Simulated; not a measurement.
# How the atoms sit in BiPO₄

BiPO₄, monoclinic, space group P2₁/m (No. 11), a = 4.725 Å, b = 7.199 Å, c = 4.727 Å and β = 95.5°. The picture shows the structure after relaxing cell and atoms with PBEsol.

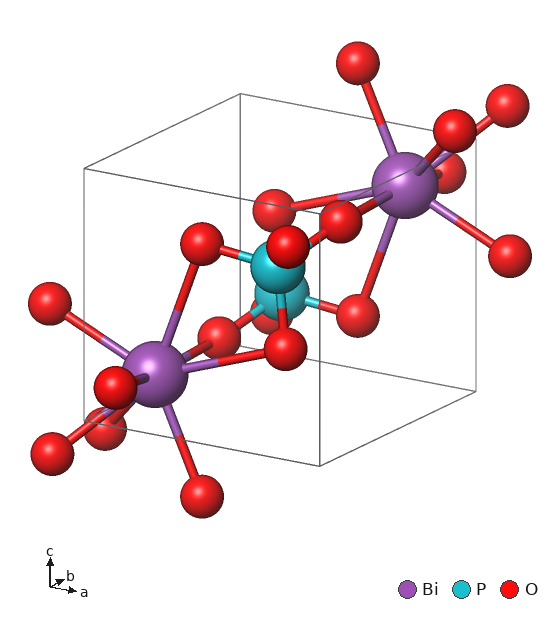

The frame is the conventional cell. Atoms beyond the cell are drawn where they complete the neighbours of those inside.

## Read from the plot

1. How many O atoms surround each Bi, and how far away?
2. By how many O atoms is P surrounded, and in which shape?

## Answers

1. Eight O, six at 2.39–2.41 Å and two at 2.69–2.70 Å.
2. Four O, at the corners of a tetrahedron, 1.54–1.56 Å away.

The run says nothing on whether this crystal structure is the stable one.

Run time: 1.8 min on 4 threads of AMD EPYC 7571, shared host (cell relaxation, PBEsol, BiPO4, 12 atoms, k-mesh 4×4×4, cutoff 420 eV).
